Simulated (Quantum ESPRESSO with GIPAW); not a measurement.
# SiO₂: which site gives which ²⁹Si line

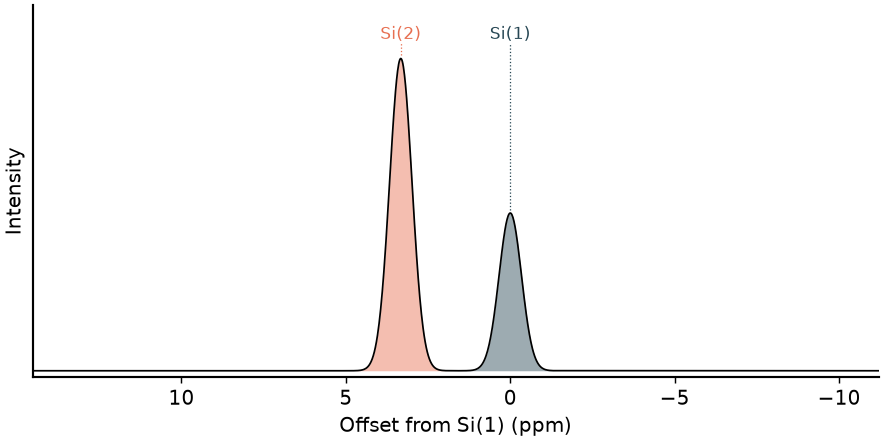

SiO₂ in the tetragonal space group P4₃2₁2. GIPAW with PBEsol, as programmed for Quantum ESPRESSO, gave the shielding tensors, after the atoms had been relaxed in the given cell. No reference is used here: the axis counts from the most shielded site, Si(1). The spectrum is drawn from the tensors for spinning at 8 kHz in 18.8 T, with lines 0.80 ppm wide; couplings between nuclei are left out.

| site | neighbours | atoms in the computed cell | offset (ppm) |
| --- | --- | --- | --- |
| Si(2) | four O at 1.61 to 1.61 Å, all of them bridging | 8 | 3.3 |
| Si(1) | four O at 1.61 Å, all of them bridging | 4 | 0.0 |

Each line's area counts the atoms of its site, here 2 : 1 from left to right. Si(1) is the most shielded site and therefore stands farthest to the right. This is not the usual form of SiO₂, which has the space group P3₁21.

Measured cost of this study's runs, whether or not they are used above (PBEsol, SiO2, 36 atoms, k-mesh 2×2×2, cutoff 55 Ry), all on 4 MPI ranks of Arm Neoverse V2, shared host:

| program | run | wall time |
| --- | --- | --- |
| Quantum ESPRESSO's pw.x | SCF | 5 min |
| Quantum ESPRESSO's gipaw.x | NMR shieldings | 11 min |

Each time is that of one step. Some steps read the files of earlier runs, which need not all be listed here.

[This study's Quantum ESPRESSO runs used a patched development version (8.0dev).]
